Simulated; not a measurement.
## GaN (Fm-3m): vibrational entropy S against temperature, fitted and tested on a withheld row

System: GaN (Fm-3m), 1 Ga and 1 N in the cell. Cell as run: a = 2.956, b = 2.956, c = 2.956 Å, angles 60.0, 60.0, 60.0°, 2 atoms. From the study “Lattice dynamics of GaN (Fm-3m)”.

Method: DFT LDA, scalar-relativistic, plane waves, PAW; PAW set soft_1. Settings shared by all rows: cutoff 420 eV, 12×12×12 k-mesh, 4×4×4 q-mesh, fixed occupations, PAW set soft 1. Without the field, the optical modes at Γ form one degenerate level at 257 cm⁻¹. With the macroscopic field of the longitudinal modes the top of the zone-centre spectrum lies at 658 cm⁻¹, against 257 cm⁻¹ without it. These are harmonic frequencies at zero temperature: anharmonic shifts, linewidths and thermal expansion are left out.

Harmonic thermodynamic functions per atom, from the density of states. Interpolated from a 4×4×4 q mesh.

Results; the value marked ? is withheld:

```csv
temperature (K),vibrational entropy S (J/mol-atom/K)
0,0.00
50,0.61
100,3.92
200,12.34
300,19.69
400,?
500,30.70
600,34.92
700,38.56
800,41.76
900,44.61
1000,47.17
```

Fit the rows given and predict the vibrational entropy S at temperature = 400 K.

**Law.** At high temperature the harmonic entropy is S = 3R [ln(T/θ₀) + 1] + b/T², with kθ₀ the geometric mean of ħω, so S − 3R ln T is a straight line in 1/T² (3R = 24.943 J/(mol K), T in K). Only rows from 300 K up are used. In symbols, S − 3R ln T = c0 + c1 (10⁴/T²), with vibrational entropy S in J/mol-atom/K.

**Fit.** Least squares on 7 rows: the means are 0.0338953 for 10⁴/T² and -124.508 for S − 3R ln T; the sums about the means are Sxx = 0.00758787 and Sxy = 0.190802. So c1 = Sxy/Sxx = 25.1457 and c0 = -124.508 − c1 × 0.0338953 = -125.361.

```csv
temperature (K),10⁴/T²,S − 3R ln T,computed,fit,computed − fit
300,0.11111,-122.5817,19.69,19.705,-0.015
500,0.04,-124.3135,30.70,30.658,0.042
600,0.027778,-124.6412,34.92,34.899,0.021
700,0.020408,-124.8462,38.56,38.558,0.002
800,0.015625,-124.9769,41.76,41.769,-0.009
900,0.012346,-125.0649,44.61,44.624,-0.014
1000,0.01,-125.1329,47.17,47.193,-0.023
```

The intercept is 3R (1 − ln θ₀), so θ₀ = exp(1 − c0/3R) = 414 K, or 288 cm⁻¹.

**Prediction.** At temperature = 400 K, 10⁴/T² = 0.0625, the fit gives S − 3R ln T = -123.7894, so the law predicts 25.658 J/mol-atom/K. The computed value is 25.71 J/mol-atom/K, 0.052 above the prediction (0.2 % of it). The row lies between fitted rows, so this is an interpolation.

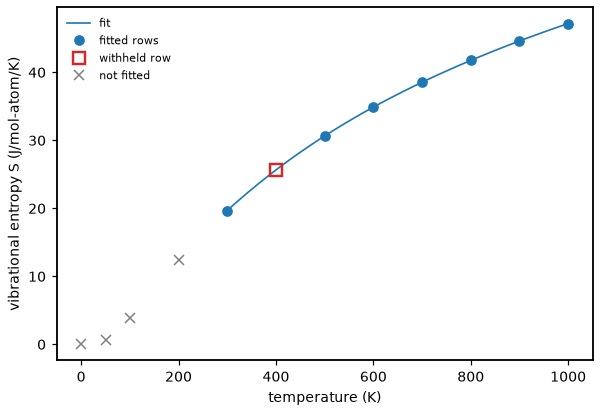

The rows, the fitted law and the withheld row.

The run (DFPT phonons, LDA, GaN, 2 atoms, k-mesh 12×12×12, cutoff 420 eV, q-mesh 4×4×4) took 91 s on 4 threads of Arm Neoverse V1, shared host.

[Logs are printed without paths, hosts, clocks, repeated set-up lines and the standing remarks that a program may print on its own settings, such as how far it seeks lower states.]

[Hosts, paths, dates, database ids (printed as entryN), source tags and the programs' standing remarks are cut or masked in the printed files.]
